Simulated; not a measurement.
Molecular dynamics, with input and output: Si₂H₂Cl₂F₂ (part 1 of 2)

The run: molecular dynamics of Si₂H₂Cl₂F₂, SMILES F[SiH2][Si](F)(Cl)Cl. Method and program: RKS revPBE-d3bjatm/6-31G*.

The geometry comes from this level: PBE0-D4/def2-TZVP.

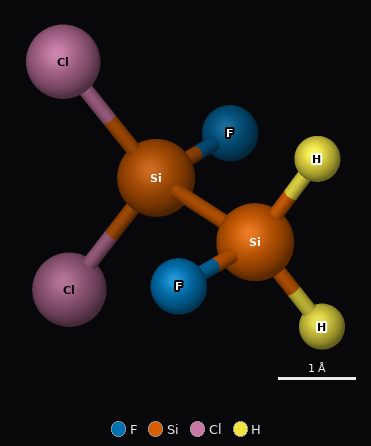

Fig. 1: The starting structure (ball-and-stick view, seen at a tilt). Bond lengths as drawn: Cl–Si 2.03 Å, F–Si 1.59 to 1.60 Å, H–Si 1.48 Å and Si–Si 2.34 Å.

## The input
```yaml
crystal:
  periodic: [false, false, false]
  atoms:
    - {symbol: F, position_ang: [-2.041468, -0.760840, -0.583232]}
    - {symbol: Si, position_ang: [-0.786076, -0.858240, 0.403325]}
    - {symbol: Si, position_ang: [0.800402, 0.723966, -0.287096]}
    - {symbol: F, position_ang: [2.062603, 0.651244, 0.675972]}
    - {symbol: Cl, position_ang: [1.449663, 0.355473, -2.179278]}
    - {symbol: Cl, position_ang: [0.061073, 2.616421, -0.188660]}
    - {symbol: H, position_ang: [-1.237908, -0.560524, 1.783934]}
    - {symbol: H, position_ang: [-0.215889, -2.224501, 0.319135]}
basis:
  gaussian: {orbitals: "6-31G*"}
hamiltonian: {xc: {name: revPBE}, dispersion: d3bjatm}
md: {timestep: 1 fs, n_steps: 50, ensemble: nvt_langevin, temperature: 1500, initial_velocities: maxwell_boltzmann, friction: 0.01, seed: 799}
```

Command:
```bash
dft run in.yaml --threads 4 --pin off --events-out ev --progress --plain --max-ram 10444MiB
```

## Output
```
Functional definition: revPBE
  name "revPBE"
  cite "Zhang & Yang, Phys. Rev. Lett. 80, 890 (1998) doi:10.1103/PhysRevLett.80.890"
  cite "Perdew, Burke & Ernzerhof, Phys. Rev. Lett. 77, 3865 (1996) doi:10.1103/PhysRevLett.77.3865"
  parameter kappa = 1.245
  parameter beta = 0.06672455060314922
  exchange = pbe_x(kappa = kappa, mu = beta*pi^2/3)
  correlation = pbe_c(beta = beta)
1202 factors; their error is unknown
mean field evaluation 1: about -46258.0799 eV, gradient 4.1e1 eV
mean field evaluation 2: about -46250.6659 eV, gradient 8.2e1 eV
mean field evaluation 4: about -46260.6945 eV, gradient 1.8e0 eV
mean field evaluation 8: about -46260.7018 eV, gradient 7.9e-2 eV
mean field evaluation 16: about -46260.6086 eV, gradient 5.0e-5 eV
mean field -46260.60859966 eV, -1700.0460094707 hartree, gradient 5.0e-5 eV, S^2 0.000000; 0 other end points of the search recorded, 0 dependent functions left out
the calculation of the forces begins
reference -46260.60864941 eV, -1700.0460112992 hartree; 41, 41 occupied and 69, 69 virtual orbitals, 1202 factors
md step     0: t =     0.00 fs  T =  1312.5 K  F+E_penalty+E_count = -46261.17829471 eV  E_kin = 1.357230 eV  (26 SCF iters)
these checks for a lower state are left out or cut short: starts, cluster_reference, orbital_swaps, neighbouring_geometries, increment
1202 factors; their error is unknown
mean field -46260.52142746 eV, -1700.0428059517 hartree, gradient 8.4e-6 eV, S^2 0.000000; 0 other end points of the search recorded, 0 dependent functions left out
the calculation of the forces begins
reference -46260.52147732 eV, -1700.0428077839 hartree; 41, 41 occupied and 69, 69 virtual orbitals, 1202 factors
md step     1: t =     1.00 fs  T =  1340.5 K  F+E_penalty+E_count = -46261.09204266 eV  E_kin = 1.386139 eV  (30 SCF iters, 3 dispersion substeps)
[... from here on the SCF iterations and repeated set-up lines of each step are left out, up to the last step ...]
md step     2: t =     2.00 fs  T =  1168.0 K  F+E_penalty+E_count = -46260.85264759 eV  E_kin = 1.207847 eV  (30 SCF iters, 3 dispersion substeps)
md step     3: t =     3.00 fs  T =  1042.0 K  F+E_penalty+E_count = -46260.69528364 eV  E_kin = 1.077515 eV  (30 SCF iters, 3 dispersion substeps)
md step     4: t =     4.00 fs  T =  1134.5 K  F+E_penalty+E_count = -46260.76273166 eV  E_kin = 1.173192 eV  (30 SCF iters, 3 dispersion substeps)
md step     5: t =     5.00 fs  T =  1364.2 K  F+E_penalty+E_count = -46260.89785654 eV  E_kin = 1.410694 eV  (30 SCF iters, 3 dispersion substeps)
md step     6: t =     6.00 fs  T =  1581.5 K  F+E_penalty+E_count = -46260.91719762 eV  E_kin = 1.635420 eV  (30 SCF iters, 3 dispersion substeps)
md step     7: t =     7.00 fs  T =  1416.1 K  F+E_penalty+E_count = -46260.77513205 eV  E_kin = 1.464376 eV  (30 SCF iters, 3 dispersion substeps)
md step     8: t =     8.00 fs  T =  1137.7 K  F+E_penalty+E_count = -46260.55032400 eV  E_kin = 1.176442 eV  (30 SCF iters, 3 dispersion substeps)
md step     9: t =     9.00 fs  T =   930.3 K  F+E_penalty+E_count = -46260.33861409 eV  E_kin = 0.961996 eV  (30 SCF iters, 3 dispersion substeps)
md step    10: t =    10.00 fs  T =   816.0 K  F+E_penalty+E_count = -46260.19435414 eV  E_kin = 0.843806 eV  (30 SCF iters, 3 dispersion substeps)
md step    11: t =    11.00 fs  T =   804.0 K  F+E_penalty+E_count = -46260.12603031 eV  E_kin = 0.831349 eV  (30 SCF iters, 3 dispersion substeps)
md step    12: t =    12.00 fs  T =   889.0 K  F+E_penalty+E_count = -46260.10451860 eV  E_kin = 0.919325 eV  (30 SCF iters, 3 dispersion substeps)
md step    13: t =    13.00 fs  T =  1013.3 K  F+E_penalty+E_count = -46260.13280289 eV  E_kin = 1.047832 eV  (30 SCF iters, 3 dispersion substeps)
md step    14: t =    14.00 fs  T =  1069.4 K  F+E_penalty+E_count = -46260.22087433 eV  E_kin = 1.105804 eV  (30 SCF iters, 3 dispersion substeps)
md step    15: t =    15.00 fs  T =  1198.0 K  F+E_penalty+E_count = -46260.35322642 eV  E_kin = 1.238821 eV  (30 SCF iters, 3 dispersion substeps)
md step    16: t =    16.00 fs  T =  1183.0 K  F+E_penalty+E_count = -46260.49375572 eV  E_kin = 1.223361 eV  (30 SCF iters, 3 dispersion substeps)
md step    17: t =    17.00 fs  T =  1171.4 K  F+E_penalty+E_count = -46260.59568717 eV  E_kin = 1.211305 eV  (29 SCF iters, 3 dispersion substeps)
md step    18: t =    18.00 fs  T =  1129.4 K  F+E_penalty+E_count = -46260.61991548 eV  E_kin = 1.167860 eV  (30 SCF iters, 3 dispersion substeps)
md step    19: t =    19.00 fs  T =  1120.4 K  F+E_penalty+E_count = -46260.55600916 eV  E_kin = 1.158600 eV  (30 SCF iters, 3 dispersion substeps)
md step    20: t =    20.00 fs  T =  1025.0 K  F+E_penalty+E_count = -46260.45120360 eV  E_kin = 1.059922 eV  (30 SCF iters, 3 dispersion substeps)
md step    21: t =    21.00 fs  T =   956.6 K  F+E_penalty+E_count = -46260.41919028 eV  E_kin = 0.989249 eV  (30 SCF iters, 3 dispersion substeps)
md step    22: t =    22.00 fs  T =  1043.0 K  F+E_penalty+E_count = -46260.50733317 eV  E_kin = 1.078576 eV  (30 SCF iters, 3 dispersion substeps)
md step    23: t =    23.00 fs  T =  1233.5 K  F+E_penalty+E_count = -46260.62892187 eV  E_kin = 1.275499 eV  (30 SCF iters, 3 dispersion substeps)
md step    24: t =    24.00 fs  T =  1301.1 K  F+E_penalty+E_count = -46260.68714991 eV  E_kin = 1.345476 eV  (30 SCF iters, 3 dispersion substeps)
md step    25: t =    25.00 fs  T =  1366.4 K  F+E_penalty+E_count = -46260.65830067 eV  E_kin = 1.412924 eV  (30 SCF iters, 3 dispersion substeps)
md step    26: t =    26.00 fs  T =  1177.6 K  F+E_penalty+E_count = -46260.57872898 eV  E_kin = 1.217757 eV  (30 SCF iters, 3 dispersion substeps)
md step    27: t =    27.00 fs  T =  1060.0 K  F+E_penalty+E_count = -46260.50778023 eV  E_kin = 1.096107 eV  (30 SCF iters, 3 dispersion substeps)
md step    28: t =    28.00 fs  T =  1052.3 K  F+E_penalty+E_count = -46260.47760792 eV  E_kin = 1.088178 eV  (30 SCF iters, 3 dispersion substeps)
md step    29: t =    29.00 fs  T =  1028.7 K  F+E_penalty+E_count = -46260.48717911 eV  E_kin = 1.063721 eV  (30 SCF iters, 3 dispersion substeps)
md step    30: t =    30.00 fs  T =  1047.8 K  F+E_penalty+E_count = -46260.53145696 eV  E_kin = 1.083469 eV  (30 SCF iters, 3 dispersion substeps)
md step    31: t =    31.00 fs  T =  1111.8 K  F+E_penalty+E_count = -46260.60894877 eV  E_kin = 1.149736 eV  (30 SCF iters, 3 dispersion substeps)
md step    32: t =    32.00 fs  T =  1185.0 K  F+E_penalty+E_count = -46260.69563917 eV  E_kin = 1.225431 eV  (30 SCF iters, 3 dispersion substeps)
md step    33: t =    33.00 fs  T =  1177.1 K  F+E_penalty+E_count = -46260.74199986 eV  E_kin = 1.217208 eV  (30 SCF iters, 3 dispersion substeps)
md step    34: t =    34.00 fs  T =  1056.0 K  F+E_penalty+E_count = -46260.73304163 eV  E_kin = 1.092001 eV  (30 SCF iters, 3 dispersion substeps)
md step    35: t =    35.00 fs  T =   981.1 K  F+E_penalty+E_count = -46260.67947941 eV  E_kin = 1.014563 eV  (30 SCF iters, 3 dispersion substeps)
md step    36: t =    36.00 fs  T =  1012.5 K  F+E_penalty+E_count = -46260.61141945 eV  E_kin = 1.047002 eV  (30 SCF iters, 3 dispersion substeps)
md step    37: t =    37.00 fs  T =   919.8 K  F+E_penalty+E_count = -46260.55881931 eV  E_kin = 0.951119 eV  (29 SCF iters, 3 dispersion substeps)
md step    38: t =    38.00 fs  T =   847.5 K  F+E_penalty+E_count = -46260.52936493 eV  E_kin = 0.876397 eV  (30 SCF iters, 3 dispersion substeps)
md step    39: t =    39.00 fs  T =   816.0 K  F+E_penalty+E_count = -46260.50371133 eV  E_kin = 0.843801 eV  (30 SCF iters, 3 dispersion substeps)
md step    40: t =    40.00 fs  T =   743.8 K  F+E_penalty+E_count = -46260.47667490 eV  E_kin = 0.769187 eV  (31 SCF iters, 3 dispersion substeps)
md step    41: t =    41.00 fs  T =   778.4 K  F+E_penalty+E_count = -46260.44397667 eV  E_kin = 0.804913 eV  (30 SCF iters, 3 dispersion substeps)
md step    42: t =    42.00 fs  T =   700.6 K  F+E_penalty+E_count = -46260.41067127 eV  E_kin = 0.724451 eV  (30 SCF iters, 3 dispersion substeps)
md step    43: t =    43.00 fs  T =   777.8 K  F+E_penalty+E_count = -46260.39858752 eV  E_kin = 0.804291 eV  (30 SCF iters, 3 dispersion substeps)
md step    44: t =    44.00 fs  T =   830.5 K  F+E_penalty+E_count = -46260.41115758 eV  E_kin = 0.858774 eV  (30 SCF iters, 3 dispersion substeps)
md step    45: t =    45.00 fs  T =   739.2 K  F+E_penalty+E_count = -46260.44400954 eV  E_kin = 0.764422 eV  (30 SCF iters, 3 dispersion substeps)
md step    46: t =    46.00 fs  T =   870.0 K  F+E_penalty+E_count = -46260.50195441 eV  E_kin = 0.899684 eV  (30 SCF iters, 3 dispersion substeps)
md step    47: t =    47.00 fs  T =   970.0 K  F+E_penalty+E_count = -46260.57574764 eV  E_kin = 1.003009 eV  (30 SCF iters, 3 dispersion substeps)
md step    48: t =    48.00 fs  T =  1168.0 K  F+E_penalty+E_count = -46260.64599665 eV  E_kin = 1.207823 eV  (30 SCF iters, 3 dispersion substeps)
md step    49: t =    49.00 fs  T =  1234.7 K  F+E_penalty+E_count = -46260.69601732 eV  E_kin = 1.276778 eV  (30 SCF iters, 3 dispersion substeps)
these checks for a lower state are left out or cut short: starts, cluster_reference, orbital_swaps, neighbouring_geometries, increment
1202 factors; their error is unknown
mean field -46260.16794006 eV, -1700.0298155292 hartree, gradient 9.2e-6 eV, S^2 0.000000; 0 other end points of the search recorded, 0 dependent functions left out
the calculation of the forces begins
reference -46260.16799056 eV, -1700.0298173849 hartree; 41, 41 occupied and 69, 69 virtual orbitals, 1202 factors
1202 factors; their error is unknown
mean field evaluation 416: about -46260.2617 eV, gradient 2.6e-2 eV
mean field -46260.16794006 eV, -1700.0298155292 hartree, gradient 9.2e-6 eV, S^2 0.000000; 1 other end points of the search recorded, 0 dependent functions left out
the calculation of the forces begins
reference -46260.16799056 eV, -1700.0298173849 hartree; 41, 41 occupied and 69, 69 virtual orbitals, 1202 factors
md step    50: t =    50.00 fs  T =  1115.7 K  F+E_penalty+E_count = -46260.70725715 eV  E_kin = 1.153679 eV  (29 SCF iters, 3 dispersion substeps)
```

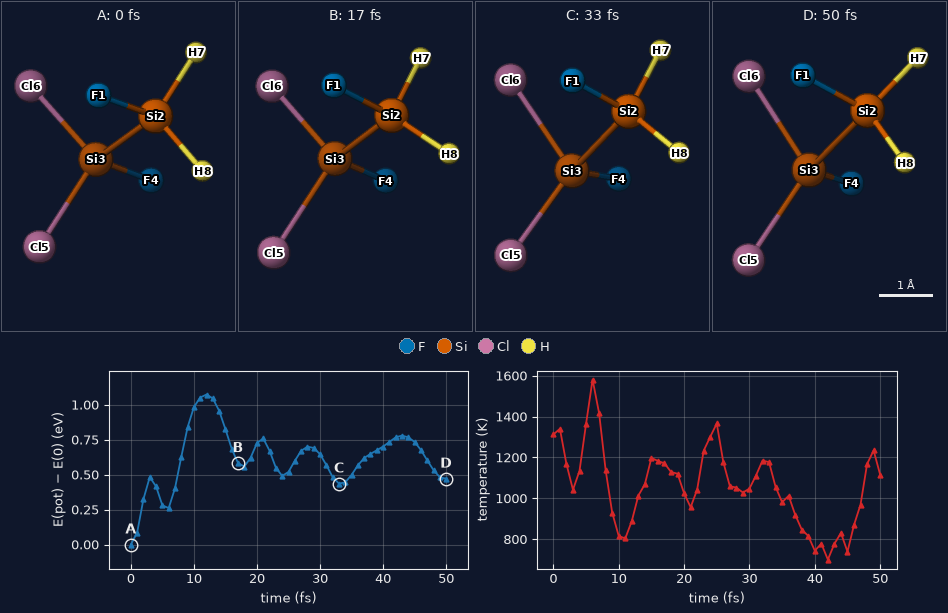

Fig. 2: Frames of the molecular dynamics (ball-and-stick, seen at a tilt) above the curves, on which the letters mark them. The trajectory kept here has 51 frames over 50 fs. The temperature starts at 1312 K, ranges from 701 to 1582 K and averages 991 K over the second half. The potential energy ends 0.471 eV above its first value. After an unweighted best fit of the last frame on the first, the root-mean-square displacement is 0.30 Å.

```
Total energy: -46260.70730764 eV, -1700.0496369223 hartree
Atom 0 at    -2.270064    -0.308098    -0.668786 Å, force     0.669532    -0.210448     0.442808 eV/Å
Atom 1 at    -0.981658    -0.887826     0.189023 Å, force     0.494579     0.558861    -1.641257 eV/Å
Atom 2 at     0.949311     0.550184    -0.486007 Å, force    -0.337888     1.482827     1.532972 eV/Å
Atom 3 at     2.262622     0.772554     0.530582 Å, force    -1.040799    -0.731522    -0.811043 eV/Å
Atom 4 at     1.761406     0.418785    -2.405623 Å, force    -0.394858    -0.022703     0.419700 eV/Å
Atom 5 at    -0.097420     2.444776    -0.057043 Å, force     0.610499    -1.027506    -0.635134 eV/Å
Atom 6 at    -1.241876    -0.855227     1.614090 Å, force    -0.062623     0.337850     0.902814 eV/Å
Atom 7 at    -0.728574    -2.290305    -0.194278 Å, force     0.061557    -0.387360    -0.210859 eV/Å
Dipole moment:    -0.077167    -0.618212     0.155152 e Å
```

## Trajectory as extended XYZ (Å, eV, eV/Å), 25 of the 51 frames kept, from step=0 to step=50
```
8
Properties=species:S:1:pos:R:3:forces:R:3 step=0 time_fs=0.0 energy=-46261.17829 temperature=1312.5
F    -2.0415   -0.7608   -0.5832   -0.9592   0.0951  -0.7773
Si   -0.7861   -0.8582    0.4033    0.7324   0.0812   0.4187
Si    0.8004    0.7240   -0.2871   -1.0070  -0.4783  -0.1592
F     2.0626    0.6512    0.6760    1.1337  -0.0688   0.8690
Cl    1.4497    0.3555   -2.1793    0.2175  -0.1250  -0.7015
Cl    0.0611    2.6164   -0.1887   -0.2825   0.6892   0.0153
H    -1.2379   -0.5605    1.7839   -0.0215   0.0726   0.3166
H    -0.2159   -2.2245    0.3191    0.1866  -0.2661   0.0184
8
Properties=species:S:1:pos:R:3:forces:R:3 step=2 time_fs=2.0 energy=-46260.85265 temperature=1168.0
F    -2.0737   -0.7534   -0.5916   -0.0752   0.1074  -0.1987
Si   -0.7815   -0.8425    0.3998    0.9108  -1.7833  -3.7059
Si    0.7848    0.7193   -0.2829    0.3957  -0.6242  -0.1426
F     2.0771    0.6546    0.6879    0.2780  -0.0741   0.3103
Cl    1.4656    0.3590   -2.1849    0.0726  -0.0792  -0.3780
Cl    0.0667    2.6019   -0.1856   -0.4380   0.9342   0.0478
H    -1.1801   -0.5589    1.6337   -1.2611   1.0703   4.1735
H    -0.2911   -2.2860    0.3891    0.1171   0.4489  -0.1065
8
Properties=species:S:1:pos:R:3:forces:R:3 step=4 time_fs=4.0 energy=-46260.76273 temperature=1134.5
F    -2.1014   -0.7429   -0.5990    0.6016   0.1286   0.2464
Si   -0.7739   -0.8287    0.3911   -0.2118  -2.4239  -3.6818
Si    0.7692    0.7130   -0.2792    1.8170  -0.6336  -0.1692
F     2.0970    0.6615    0.6974   -0.5486  -0.1208  -0.2068
Cl    1.4811    0.3633   -2.1929   -0.0810  -0.0496  -0.0619
Cl    0.0768    2.5883   -0.1807   -0.5978   1.1692   0.0761
H    -1.1513   -0.5222    1.6296   -1.1902   1.2101   4.0564
H    -0.3754   -2.3168    0.4584    0.2107   0.7200  -0.2592
8
Properties=species:S:1:pos:R:3:forces:R:3 step=6 time_fs=6.0 energy=-46260.91720 temperature=1581.5
F    -2.1293   -0.7299   -0.6096    1.1967   0.1389   0.6308
Si   -0.7660   -0.8169    0.3760   -2.3681  -1.6380   0.0337
Si    0.7565    0.7072   -0.2748    3.0367  -0.5811  -0.2956
F     2.1166    0.6679    0.7055   -1.2012  -0.1857  -0.5860
Cl    1.4977    0.3684   -2.2013   -0.2230  -0.0328   0.2261
Cl    0.0863    2.5747   -0.1779   -0.7456   1.3974   0.1043
H    -1.1497   -0.4305    1.7583   -0.0719   0.3085   0.2559
H    -0.4695   -2.3124    0.5282    0.3764   0.5927  -0.3693
8
Properties=species:S:1:pos:R:3:forces:R:3 step=8 time_fs=8.0 energy=-46260.55032 temperature=1137.7
F    -2.1574   -0.7114   -0.6202    1.7066   0.0887   0.9449
Si   -0.7612   -0.8111    0.3612   -3.7158  -0.6997   1.8912
Si    0.7466    0.7008   -0.2727    3.9734  -0.5245  -0.4107
F     2.1336    0.6766    0.7104   -1.6746  -0.2644  -0.8498
Cl    1.5174    0.3709   -2.2108   -0.3554  -0.0227   0.4752
Cl    0.0930    2.5607   -0.1767   -0.8742   1.6114   0.1142
H    -1.1610   -0.3142    1.9068    0.4634  -0.3906  -1.8080
H    -0.5322   -2.2845    0.5730    0.4765   0.2018  -0.3571
```

The run behind this (8 atoms in its input) took 52 s on 4 threads of AMD EPYC 7B13. The host was shared, so the time is rough. The program was a development build.
